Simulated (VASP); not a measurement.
## LiCl: NMR shieldings

What are the shielding tensors of LiCl? The cell is of the rock-salt type, one of the forms listed for this formula. The start is a cell from a database of measured crystal structures.

Main program and level: VASP 6.6.1; PBE; plane waves and PAW (Cl, Li_sv), in the first sound run; inputs show where later runs differ.

The database entry behind the starting cell differs from later determinations by our own check (0.1 to 0.3 % short, probably kX units), so it need not match the best structure at ambient conditions.

**1. The starting structure**

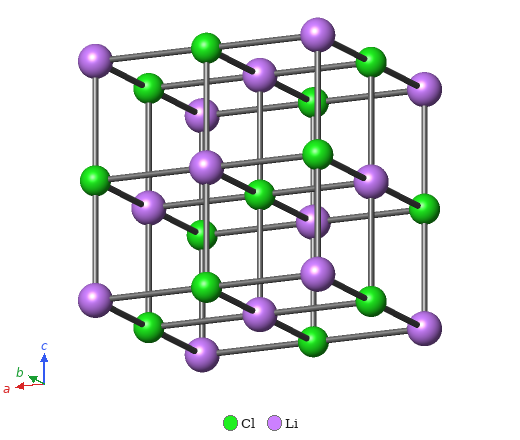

Start, viewed from a free direction; chlorine green, lithium purple. This picture shows the conventional cell, with its axes. Some periodic images of atoms are drawn too.

**2. Ground state**

A ground-state run shows first whether the cell has a gap, which the response steps need; its size sets how fine their mesh has to be.

INCAR reads:

```
SYSTEM = LiCl
PREC = Accurate
ENCUT = 650
EDIFF = 1E-07
NELM = 100
ISMEAR = 0
SIGMA = 0.01
LREAL = .FALSE.
ALGO = Normal
GGA = PE
NBANDS = 11
LORBIT = 11
LWAVE = .FALSE.
LCHARG = .FALSE.
KPAR = 4
```

POSCAR reads:

```
LiCl
1.0
    0.0000000000      2.5647700000      2.5647700000
    2.5647700000      0.0000000000      2.5647700000
    2.5647700000      2.5647700000      0.0000000000
Cl Li
1 1
Direct
    0.5000000000      0.5000000000      0.5000000000
    0.0000000000      0.0000000000      0.0000000000
```

KPOINTS reads:

```
Automatic mesh
0
Gamma
6 6 6
0 0 0
```

PAW data sets: Cl and Li_sv (PBE family, release 64).

Started as:

```bash
$ mpirun -np 4 vasp_std
```

The program printed:

```text
[banner, memory and clock lines left out]
running    4 mpi-ranks, on    1 nodes
 distrk:  each k-point on    1 cores,    4 groups
 distr:  one band on    1 cores,    1 groups

 POSCAR found type information on POSCAR ClLi
 POSCAR found :  2 types and       2 ions
 LDA part: xc-table for (Slater+PW92), standard interpolation
 POSCAR, INCAR and KPOINTS ok, starting setup
 FFT: planning ... GRIDC
 FFT: planning ... GRID_SOFT
 FFT: planning ... GRID
 WAVECAR not read
 entering main loop
       N       E                     dE             d eps       ncg     rms          rms(c)
DAV:   1     0.476237281746E+02    0.47624E+02   -0.46829E+03   352   0.985E+02
DAV:   2    -0.451536553514E+01   -0.52139E+02   -0.50443E+02   440   0.167E+02
DAV:   3    -0.738987822590E+01   -0.28745E+01   -0.28659E+01   489   0.403E+01
DAV:   4    -0.744854677002E+01   -0.58669E-01   -0.58649E-01   476   0.572E+00
DAV:   5    -0.744934804509E+01   -0.80128E-03   -0.80126E-03   480   0.674E-01    0.239E+00
DAV:   6    -0.737938195521E+01    0.69966E-01   -0.15732E-01   445   0.197E+00    0.170E+00
DAV:   7    -0.738055913188E+01   -0.11772E-02   -0.50045E-02   537   0.128E+00    0.921E-01
DAV:   8    -0.738464005601E+01   -0.40809E-02   -0.64678E-03   412   0.628E-01    0.146E-01
DAV:   9    -0.738461243726E+01    0.27619E-04   -0.17860E-04   457   0.102E-01    0.508E-02
DAV:  10    -0.738467556596E+01   -0.63129E-04   -0.10660E-04   402   0.760E-02    0.387E-02
DAV:  11    -0.738467652288E+01   -0.95692E-06   -0.76971E-06   497   0.192E-02    0.175E-03
DAV:  12    -0.738467695268E+01   -0.42980E-06   -0.43378E-07   432   0.496E-03    0.449E-03
DAV:  13    -0.738467682335E+01    0.12934E-06   -0.11236E-07   328   0.233E-03    0.391E-04
DAV:  14    -0.738467683436E+01   -0.11017E-07   -0.60914E-09   242   0.682E-04
   1 F= -.73846768E+01 E0= -.73846768E+01  d E =-.545732E-50
```

Elapsed: 5.6 s, on 4 MPI ranks of Intel Xeon Platinum 8375C at 2.90GHz (Ice Lake), shared host; peak memory 0.58 GiB; 20 s of CPU time.

The logs omit lines about the potential files and the build; timing stands in the text.

From OUTCAR (step 2):

```text
ion  position               nearest neighbor table
   1  0.500  0.500  0.500-   2 2.56   2 2.56   2 2.56   2 2.56   2 2.56   2 2.56
   2  0.000  0.000  0.000-   1 2.56   1 2.56   1 2.56   1 2.56   1 2.56   1 2.56

  LATTYP: Found a face centered cubic cell.
 ALAT       =     5.1295400000

 Subroutine GETGRP returns: Found 48 space group operations
 (whereof 48 operations were pure point group operations)

The static configuration has the point symmetry O_h .

 Found     16 irreducible k-points:

   k-points           NKPTS =     16   k-points in BZ     NKDIM =     16   number of bands    NBANDS=     11

   dimension x,y,z NGX =    30 NGY =   30 NGZ =   30
   dimension x,y,z NGXF=    60 NGYF=   60 NGZF=   60

   ENCUT  =  650.0 eV  47.77 Ry    6.91 a.u.   7.54  7.54  7.54*2*pi/ulx,y,z

   NELECT =      10.0000    total number of electrons

 k-points in reciprocal lattice and weights: Automatic mesh
   0.00000000  0.00000000  0.00000000       0.005
   0.16666667  0.00000000  0.00000000       0.037
   0.33333333  0.00000000  0.00000000       0.037
   0.50000000  0.00000000  0.00000000       0.019
   0.16666667  0.16666667  0.00000000       0.028
   0.33333333  0.16666667  0.00000000       0.111
   0.50000000  0.16666667  0.00000000       0.111
  -0.33333333  0.16666667  0.00000000       0.111
  -0.16666667  0.16666667  0.00000000       0.056
[...]
-0.33333333  0.33333333  0.16666667       0.111
  -0.33333333  0.50000000  0.16666667       0.056

 average (electrostatic) potential at core
       1 -92.6060       2 -62.0190

 E-fermi :   0.6822

 k-point     1 :       0.0000    0.0000    0.0000
  band No.  band energies     occupation
      1     -42.9391      2.00000
      2     -12.8171      2.00000
      3       0.5791      2.00000
      4       0.5791      2.00000
      5       0.5791      2.00000
      6       6.9182      0.00000
      7      12.5178      0.00000
      8      12.5178      0.00000
      9      12.5178      0.00000
     10      15.1085      0.00000
    ...

 k-point     2 :       0.1667    0.0000    0.0000
  band No.  band energies     occupation
      1     -42.9386      2.00000
      2     -12.6868      2.00000
      3      -0.2797      2.00000
      4       0.5099      2.00000
      5       0.5099      2.00000
      6       7.6046      0.00000
      7      11.4939      0.00000
      8      12.0834      0.00000
      9      12.0834      0.00000
     10      13.7736      0.00000
    ...

 k-point     3 :       0.3333    0.0000    0.0000
  band No.  band energies     occupation
      1     -42.9372      2.00000
      2     -12.4032      2.00000
      3      -1.6409      2.00000
      4       0.3823      2.00000
      5       0.3823      2.00000
      6       7.6436      0.00000
      7      10.6214      0.00000
      8      10.6214      0.00000
      9      12.2981      0.00000
     10      15.6627      0.00000
    ...

  Total        0.0600560      0.0600560      0.0600560      0.0000000      0.0000000     -0.0000000
  in kB        2.8516211      2.8516211      2.8516211      0.0000000      0.0000000     -0.0000000
  external PRESSURE =       2.8516211 kB  Pullay stress =       0.0000000 kB

  energy-cutoff  :      650.00
  volume of cell :       33.74
      direct lattice vectors                 reciprocal lattice vectors
     0.000000000  2.564770000  2.564770000    -0.194949255  0.194949255  0.194949255
     2.564770000  0.000000000  2.564770000     0.194949255 -0.194949255  0.194949255
     2.564770000  2.564770000  0.000000000     0.194949255  0.194949255 -0.194949255

 POSITION                                       TOTAL-FORCE (eV/Angst)
 -----------------------------------------------------------------------------------
      2.56477      2.56477      2.56477         0.000000      0.000000     -0.000000
      0.00000      0.00000      0.00000         0.000000     -0.000000      0.000000
 -----------------------------------------------------------------------------------
    total drift:                               -0.000000     -0.000000      0.000000

  FREE ENERGIE OF THE ION-ELECTRON SYSTEM (eV)
  ---------------------------------------------------
  free  energy   TOTEN  =        -7.3846768344 eV

  energy  without entropy=       -7.3846768344  energy(sigma->0) =       -7.38467683

 total charge
# of ion       s       p       d       tot
------------------------------------------
    1        1.589   3.592   0.000   5.181
    2        2.006   0.034   0.000   2.040
--------------------------------------------------
tot          3.596   3.626   0.000   7.221

[... 3 further parts left out ...]
```

The gap is read on the k-mesh alone, so it is an upper bound where the band edges lie off the mesh.

A gap read on the k-mesh alone can miss the band edges.

This step gave:

- free energy (TOTEN): -7.385 eV
- Fermi energy: 0.6822 eV
- pressure: 0.2852 GPa
- gap on the k-mesh: 6.339 eV
- least direct gap on the k-mesh: 6.339 eV

The cell has a gap of 6.34 eV on this mesh.

(Continued in part 2 of 3.)

[Lines on the potential files, build, host, timing and source positions are cut from VASP's logs without a mark.]

[Logs are printed without paths, hosts, clocks, repeated set-up lines and the standing remarks that a program may print on its own settings, such as how far it seeks lower states.]

[Hosts, paths, dates, database ids (printed as entryN), source tags and the programs' standing remarks are cut or masked in the printed files.]
